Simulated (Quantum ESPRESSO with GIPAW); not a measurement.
# GaCl₃: what parts the ³⁵Cl shieldings of Cl(1) and Cl(3)

GaCl₃ in the monoclinic space group C2/m. GIPAW with PBEsol, as programmed for Quantum ESPRESSO, gave the shielding tensors, after atoms and cell had been relaxed. The method adds up four parts: the currents of the core electrons, of the valence electrons as smooth waves, and two corrections for what these waves miss close to the nucleus, one diamagnetic and one paramagnetic.

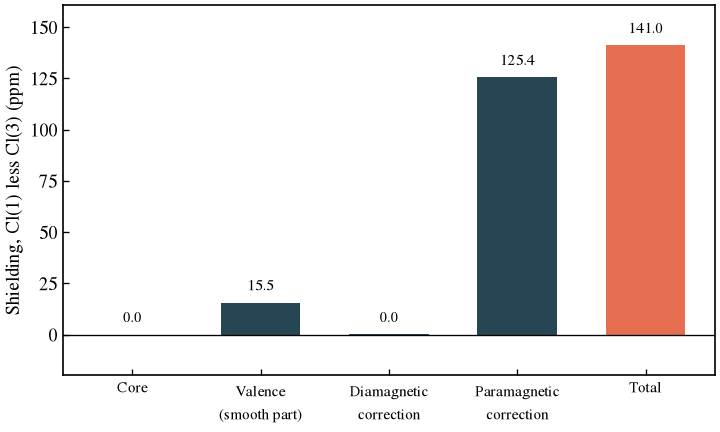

| site | neighbours | core | valence | diamagnetic corr. | paramagnetic corr. | shielding (ppm) |
| --- | --- | --- | --- | --- | --- | --- |
| Cl(3) | two Ga at 2.31 Å | 1049.9 | 49.5 | −8.2 | −486.0 | 605.2 |
| Cl(2) | one Ga at 2.13 Å | 1049.9 | 64.0 | −8.1 | −369.8 | 735.9 |
| Cl(1) | one Ga at 2.11 Å | 1049.9 | 65.0 | −8.1 | −360.6 | 746.2 |

Cl(1) is shielded by 141.0 ppm more than Cl(3). Most of this, 125.4 ppm, comes from the paramagnetic correction. The core, though it shields strongly, is taken from the free atom and drops out of the difference. The paramagnetic part depends on how easily the field mixes filled with empty states around the atom, which is where neighbours and bonds tell. NMR of GaCl₃ has been measured on another structure (P1̄).

Values given without a source come from calculations.

Wall times in the study that this comes from, which may hold more runs than are used here (PBEsol, GaCl3, 8 atoms, k-mesh 3×3×3, cutoff 70 Ry), all on 4 MPI ranks of Arm Neoverse V1, shared host:

| program | run | wall time |
| --- | --- | --- |
| Quantum ESPRESSO's pw.x | SCF | 3 min |
| Quantum ESPRESSO's gipaw.x | NMR shieldings | 34 min |

Each time is that of one step. Some steps read the files of earlier runs, which need not all be listed here.

[This study's Quantum ESPRESSO runs used a patched development version (8.0dev).]
